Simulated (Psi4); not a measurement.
**A workflow on OF2 (oxygen difluoride)**

Wanted: a structure relaxation (B3LYP-D3(BJ)/6-311G**), then the harmonic vibrations, then the energy (FNO-CCSD(T)/cc-pVTZ), then the vertical excitations (TDA-B3LYP/6-311G**) of OF2 (oxygen difluoride). 

The results are computed with Psi4 1.11.

**The experiment to reproduce.**

From NIST CCCBDB, for the gas: dipole moment 0.3 D.

The runs below are set against these values where they give the same quantity.

### Step 1. The molecule

OF2: 3 atoms, total charge 0, spin state singlet. As SMILES, `FOF`. The coordinates come from a GFN2-xTB relaxation. The run starts from this shape.

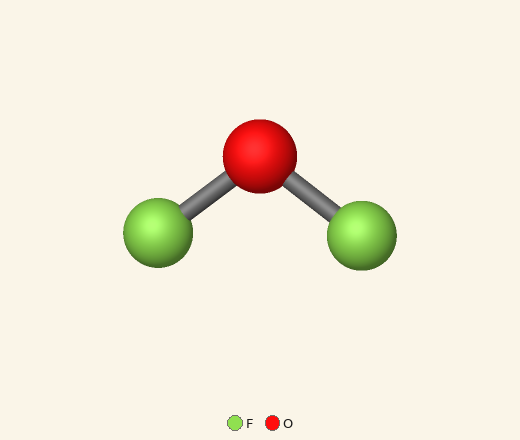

Viewed from a chosen angle; fluorine green, oxygen red.

### Step 2. A geometry optimisation at B3LYP-D3(BJ)/6-311G(d,p) (density fitting) (run 1)

Input file input.in:

```
memory 1600 mb

molecule {
  0 1
  F      0.956190    -0.330530     0.490900
  O      0.000730     0.544900     0.060070
  F     -0.956920    -0.214370    -0.550970
  units angstrom
  symmetry c1
}

set {
  reference    rks
  geom_maxiter 60
}

result, w = optimize('b3lyp-d3(bj)/6-311G**', return_wfn=True)
```

Command:

```sh
$ psi4 input.in input.out -n 1
```

input.out:

```text
[...]
  Running in c1 symmetry.
[...]
  Nuclear repulsion =   75.433387251189458
[...]
  Multiplicity = 1
[...]
  Nalpha       = 13
  Nbeta        = 13
[...]
    Number of basis functions: 54
[...]
   @DF-RKS iter   1:  -274.70185571779331   -2.74823e-01   6.45661e-03 DIIS/ADIIS
[...]
   @DF-RKS iter   8:  -274.73539056417877   -6.25278e-13   3.69134e-09 DIIS
[...]
  @DF-RKS Final Energy:  -274.73539056417877
   => Energetics <=
    Nuclear Repulsion Energy =             73.4778380050400699
    One-Electron Energy =                -527.6613176960996725
    Two-Electron Energy =                 203.1632579577586455
    DFT Exchange-Correlation Energy =     -23.7142778518462798
    Empirical Dispersion Energy =          -0.0008909790315514
    VV10 Nonlocal Energy =                  0.0000000000000000
    Total Energy =                       -274.7353905641787719
[...]
 Multipole Moments:
 ------------------------------------------------------------------------------------
     Multipole            Electronic (a.u.)      Nuclear  (a.u.)        Total (a.u.)
 ------------------------------------------------------------------------------------
 L = 1.  Multiply by 2.5417464519 to convert [e a0] to [Debye]
 Dipole X            :         -0.0196233            0.0261013            0.0064780
 Dipole Y            :         -0.3675124            0.4857353            0.1182229
 Dipole Z            :          0.0000000            0.0000000            0.0000000
 Magnitude           :                                                    0.1184003
[...]
  -Total Gradient:
     Atom            X                  Y                   Z
    ------   -----------------  -----------------  -----------------
       1       -0.000183147636    -0.000012326411    -0.000000000000
       2        0.000035331028    -0.000034247929    -0.000000000000
       3        0.000142042675    -0.000058808096    -0.000000000000
[...]
    Final optimized geometry and variables:
    Molecular point group: c1
    Full point group: Cs
    Geometry (in Angstrom), charge = 0, multiplicity = 1:
    F            1.094198144609    -0.315343841300    -0.000000000000
    O            0.032666576173     0.607911651199     0.000000000000
    F           -1.121700408475    -0.196462065433    -0.000000000000
    Psi4 run time: 0:00:06.17
[...]
```

The script printed:

```text
Optimizer: Optimization complete!
```

Wall time 7.2 s (1 thread of Intel Xeon Gold 6455B (Sapphire Rapids), shared host); peak memory 0.32 GiB.

Steps, from the record of the run:

| step | energy from the first frame kept (eV) | largest force (eV/Å) |
| --- | --- | --- |
| 0 | 0.0000 | 2.1166 |
| 1 | -0.0607 | 0.4349 |
| 2 | -0.0645 | 0.0721 |
| 3 | -0.0646 | 0.0094 |

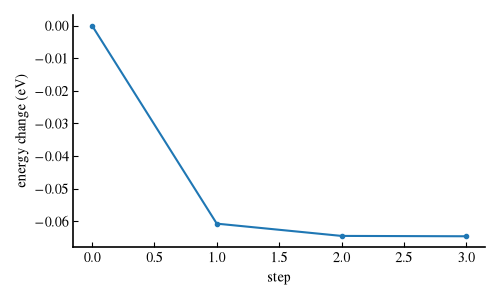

Energy along the run.

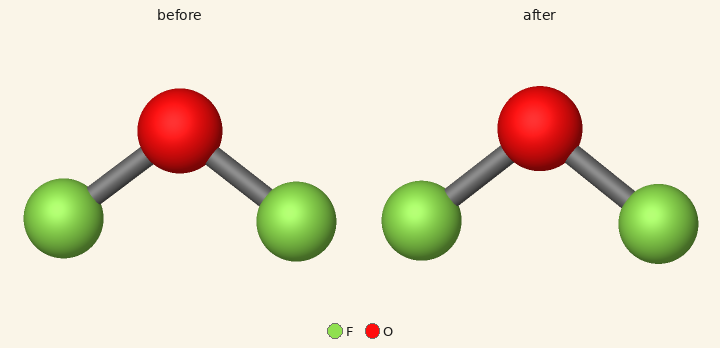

Before and after, at one scale.

After the run. Bond lengths: F1–O2 1.407 Å, O2–F3 1.407 Å. Angles: F1–O2–F3 104.1°.

### Step 3. Vibrational wavenumbers at B3LYP-D3(BJ)/6-311G(d,p) (density fitting) (run 2)

Input file calc.dat:

```
memory 1.6 GB

molecule geom {
  0 1
  F      0.972742    -0.344216     0.498525
  O      0.000553     0.574823     0.063249
  F     -0.973322    -0.225877    -0.561272
}

set t 600.0
set rotational_symmetry_number 2

frequency("b3lyp-d3bj2b/6-311G**")
```

Command:

```sh
$ psi4 -n 1 calc.dat calc.out
```

calc.out:

```text
[...]
  Running in cs symmetry.
[...]
  Nuclear repulsion =   73.477848125707823
[...]
  Multiplicity = 1
[...]
  Nalpha       = 13
  Nbeta        = 13
[...]
    Number of basis functions: 54
[...]
   @DF-RKS iter   1:  -274.70245949630294   -3.83267e-01   8.43100e-03 DIIS/ADIIS
[...]
  Running in c1 symmetry.
[...]
   @DF-RKS iter  10:  -274.73539056413892   -4.71800e-12   2.44889e-09 DIIS
[...]
  @DF-RKS Final Energy:  -274.73539056413892
   => Energetics <=
    Nuclear Repulsion Energy =             73.4778406555815167
    One-Electron Energy =                -527.6613233778628000
    Two-Electron Energy =                 203.1632611005266540
    DFT Exchange-Correlation Energy =     -23.7142779633512575
    Empirical Dispersion Energy =          -0.0008909790330601
    VV10 Nonlocal Energy =                  0.0000000000000000
    Total Energy =                       -274.7353905641389247
[...]
 Multipole Moments:
 ------------------------------------------------------------------------------------
     Multipole            Electronic (a.u.)      Nuclear  (a.u.)        Total (a.u.)
 ------------------------------------------------------------------------------------
 L = 1.  Multiply by 2.5417464519 to convert [e a0] to [Debye]
 Dipole X            :         -0.0196231            0.0261013            0.0064782
 Dipole Y            :         -0.3675123            0.4857351            0.1182228
 Dipole Z            :          0.0002947           -0.0003895           -0.0000948
 Magnitude           :                                                    0.1184002
[...]
  -Total Gradient:
     Atom            X                  Y                   Z
    ------   -----------------  -----------------  -----------------
       1       -0.000183197208    -0.000012274237     0.000000051383
       2        0.000035383425    -0.000034306400     0.000000019038
       3        0.000142039685    -0.000058801749     0.000000014108
[...]
  ==> Harmonic Vibrational Analysis <==
[...]
  Freq [cm^-1]                 476.1833            855.5901            990.5008
[...]
  IR activ [km/mol]             1.1670             92.3737             12.6885
[...]
  Total E_0, Enthalpy at 0 [K]                                                         -274.73010003 [Eh]
[...]
  Total H, Enthalpy at  600.00 [K]                                                     -274.72044469 [Eh]
[...]
  Total G, Gibbs energy at  600.00 [K]                                                 -274.78447254 [Eh]
[...]
```

On the terminal:

```text
Warning: used thermodynamics relations inappropriate for low-frequency modes: ['476.1833']
```

It took 17 s on 1 thread of Intel Xeon Gold 6455B (Sapphire Rapids), shared host; peak memory 0.32 GiB.

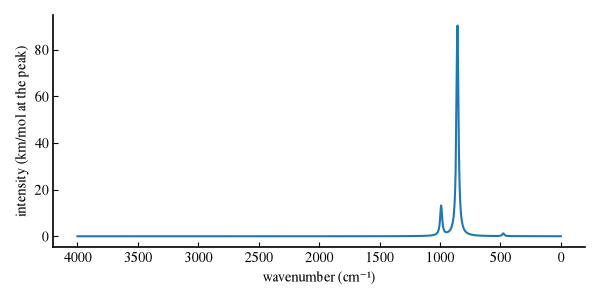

Harmonic infrared spectrum, unscaled, lines broadened by 10 cm⁻¹.

### Step 4. The energy at FNO-CCSD(T)/cc-pVTZ (run 3)

Input file calc.inp:

```
memory 1.6 GB

molecule {
  0 1
  F      1.83821597    -0.65047397     0.94207572
  O      0.00104502     1.08625804     0.11952329
  F     -1.83931201    -0.42684567    -1.06065036
  units bohr
  symmetry c1
}

set reference rhf
set scf_type pk
set freeze_core true

energy_value, wavefunction = energy('fno-ccsd(t)/cc-pVTZ', return_wfn=True)
print_variables()
```

Command:

```sh
$ psi4 -i calc.inp -o calc.out -n 1
```

calc.out:

```text
[...]
  Running in c1 symmetry.
[...]
  Nuclear repulsion =   73.477848129489928
[...]
  Multiplicity = 1
[...]
  Nalpha       = 13
  Nbeta        = 13
[...]
    Number of basis functions: 90
[...]
   @RHF iter   1:  -273.47475055858160   -8.20908e-01   5.32605e-03 DIIS/ADIIS
[...]
   @RHF iter  13:  -273.55722134610312   -2.84217e-13   3.98796e-09 DIIS
[...]
    Orbital Energies [Eh]
    ---------------------
    Doubly Occupied:
       1A    -26.399388     2A    -26.399360     3A    -20.822124
       4A     -1.749560     5A     -1.634898     6A     -1.284485
       7A     -0.817285     8A     -0.798315     9A     -0.796861
      10A     -0.721095    11A     -0.677932    12A     -0.650919
      13A     -0.579675
[...]
  @RHF Final Energy:  -273.55722134610312
   => Energetics <=
    Nuclear Repulsion Energy =             73.4778481294899279
    One-Electron Energy =                -527.4063479974695383
    Two-Electron Energy =                 180.3712785218764907
    Total Energy =                       -273.5572213461031197
[...]
 Multipole Moments:
 ------------------------------------------------------------------------------------
     Multipole            Electronic (a.u.)      Nuclear  (a.u.)        Total (a.u.)
 ------------------------------------------------------------------------------------
 L = 1.  Multiply by 2.5417464519 to convert [e a0] to [Debye]
 Dipole X            :         -0.0170488            0.0261013            0.0090525
 Dipole Y            :         -0.3193555            0.4857351            0.1663796
 Dipole Z            :         -0.0000000           -0.0000000           -0.0000000
 Magnitude           :                                                    0.1666257
[...]
      * MP2 total energy:                   -274.317028949425
[...]
      * MP2 total energy:                   -274.317028949425
[...]
      * MP3 total energy:                   -274.310683877760
[...]
      * CCSD total energy:                  -274.319519597722
[...]
      * CCSD(T) total energy                -274.349231971069
[...]
```

Run time: 16 s. Hardware: 1 thread of Intel Xeon Gold 6455B (Sapphire Rapids), shared host; peak memory 0.68 GiB.

### Step 5. The vertical excitations at TDA-B3LYP/6-311G(d,p) (density fitting, save jk yes) (run 4)

Input file f2o.dat:

```
memory 1.6 GB

molecule {
  0 1
  F
  O 1 r2
  F 2 r3 1 a3

  r2 = 1.406858
  r3 = 1.406975
  a3 = 104.11612
}

set globals {
  basis 6-311G**
  reference rks
  save_jk true
}

from psi4.driver.procrouting.response.scf_response import tdscf_excitations
result, w = energy("b3lyp", return_wfn=True)
states = tdscf_excitations(w, states=4, tda=True)
```

Command:

```sh
$ psi4 -i f2o.dat -o f2o.out -n 1
```

f2o.out:

```text
[...]
  Running in cs symmetry.
[...]
  Nuclear repulsion =   73.477854424378819
[...]
  Multiplicity = 1
[...]
  Nalpha       = 13
  Nbeta        = 13
[...]
    Number of basis functions: 54
[...]
   @DF-RKS iter   1:  -274.70156852381513   -3.83267e-01   8.43100e-03 ADIIS/DIIS
[...]
   @DF-RKS iter   7:  -274.73449958442177   -5.06748e-09   8.56663e-07 DIIS
[...]
    Orbital Energies [Eh]
    ---------------------
    Doubly Occupied:
       1Ap   -24.757082     2Ap   -24.757023     3Ap   -19.346949
       4Ap    -1.348001     5Ap    -1.237606     6Ap    -0.952869
       7Ap    -0.625529     8Ap    -0.578334     1App   -0.554009
       2App   -0.466083     9Ap    -0.453884    10Ap    -0.449174
       3App   -0.347089
[...]
  @DF-RKS Final Energy:  -274.73449958442177
   => Energetics <=
    Nuclear Repulsion Energy =             73.4778544243788190
    One-Electron Energy =                -527.6613296420042616
    Two-Electron Energy =                 203.1632513047274529
    DFT Exchange-Correlation Energy =     -23.7142756715238008
    Empirical Dispersion Energy =           0.0000000000000000
    VV10 Nonlocal Energy =                  0.0000000000000000
    Total Energy =                       -274.7344995844217692
[...]
 Multipole Moments:
 ------------------------------------------------------------------------------------
     Multipole            Electronic (a.u.)      Nuclear  (a.u.)        Total (a.u.)
 ------------------------------------------------------------------------------------
 L = 1.  Multiply by 2.5417464519 to convert [e a0] to [Debye]
 Dipole X            :          0.2902270           -0.3836359           -0.0934088
 Dipole Y            :          0.2263178           -0.2990708           -0.0727529
 Dipole Z            :          0.0000000            0.0000000            0.0000000
 Magnitude           :                                                    0.1183985
[...]
**********                               WARNING                                **********
**********       The names of excited state variables changed between 1.5       **********
[...]
                                    Excitation Energy         Total Energy        Oscillator Strength             Rotatory Strength
[...]
Excited State    1 (1 App):   0.16153 au   282.08 nm f = 0.0010
[...]
Excited State    2 (1 App):   0.18664 au   244.12 nm f = 0.0000
[...]
Excited State    3 (1 Ap):   0.27009 au   168.70 nm f = 0.0027
[...]
Excited State    4 (1 Ap):   0.27594 au   165.12 nm f = 0.0058
[...]
```

Run time: 3.9 s. Hardware: 1 thread of Intel Xeon Gold 6455B (Sapphire Rapids), shared host; peak memory 0.29 GiB.

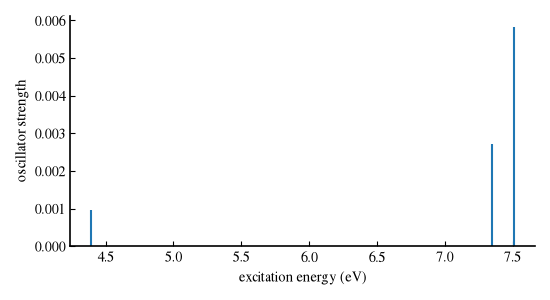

Vertical excitations as sticks.

The roots found:

| excited state | energy (eV) | strength | label |
| --- | --- | --- | --- |
| 1 | 4.395 | 0.0010 | App 1 |
| 2 | 5.079 | 0.0000 | App 1 |
| 3 | 7.349 | 0.0027 | Ap 1 |
| 4 | 7.509 | 0.0058 | Ap 1 |

### Step 6. Outcome

```
                                                                            quantity             value
                               run 1, B3LYP-D3(BJ)/6-311G**: total energy at the end     -274.73539 Eh
                                         run 1, B3LYP-D3(BJ)/6-311G**: dipole moment            0.30 D
                                           run 1, B3LYP-D3(BJ)/6-311G**: HOMO energy          -9.44 eV
                                           run 1, B3LYP-D3(BJ)/6-311G**: LUMO energy          -2.92 eV
                                         run 1, B3LYP-D3(BJ)/6-311G**: HOMO–LUMO gap           6.53 eV
                                     run 1, B3LYP-D3(BJ)/6-311G**: dispersion energy      -2.34 kJ/mol
                            run 2, B3LYP-D3(BJ)/6-311G**: lowest harmonic wavenumber          476 cm⁻¹
                           run 2, B3LYP-D3(BJ)/6-311G**: highest harmonic wavenumber          990 cm⁻¹
                                     run 2, B3LYP-D3(BJ)/6-311G**: zero-point energy       13.9 kJ/mol
run 2, B3LYP-D3(BJ)/6-311G**: ideal-gas entropy at 600 K (symmetry number 2 as used)  67.0 cal/(mol K)
                                            run 3, FNO-CCSD(T)/cc-pVTZ: total energy     -274.34923 Eh
                     run 3, FNO-CCSD(T)/cc-pVTZ: HOMO energy (Hartree–Fock orbitals)         -15.77 eV
                     run 3, FNO-CCSD(T)/cc-pVTZ: LUMO energy (Hartree–Fock orbitals)           3.48 eV
                   run 3, FNO-CCSD(T)/cc-pVTZ: HOMO–LUMO gap (Hartree–Fock orbitals)          19.25 eV
             run 3, FNO-CCSD(T)/cc-pVTZ: correlation energy (3 core orbitals frozen)        -792.0 mEh
                                          run 3, FNO-CCSD(T)/cc-pVTZ: (T) correction        -29.71 mEh
                                           run 3, FNO-CCSD(T)/cc-pVTZ: T1 diagnostic             0.015
                        run 4, TDA-B3LYP/6-311G**: ground-state or mean-field energy     -274.73450 Eh
                  run 4, TDA-B3LYP/6-311G**: dipole moment (B3LYP Kohn–Sham density)            0.30 D
                   run 4, TDA-B3LYP/6-311G**: HOMO energy (B3LYP Kohn–Sham orbitals)          -9.44 eV
                   run 4, TDA-B3LYP/6-311G**: LUMO energy (B3LYP Kohn–Sham orbitals)          -2.92 eV
                 run 4, TDA-B3LYP/6-311G**: HOMO–LUMO gap (B3LYP Kohn–Sham orbitals)           6.53 eV
                                 run 4, TDA-B3LYP/6-311G**: lowest excitation energy           4.40 eV
```

What this shows: The optimisation (run 1, B3LYP-D3(BJ)/6-311G**) took 4 steps and changed the energy by -0.065 eV. All 3 modes (run 2, B3LYP-D3(BJ)/6-311G**) are real, so the shape is a minimum at this level. At B3LYP-D3(BJ)/6-311G**: Experiment gives 0.30 D for the dipole moment (NIST CCCBDB), so the computed value is within 0.01 D. The triples (run 3, FNO-CCSD(T)/cc-pVTZ) make up 3.8 % of the correlation energy.
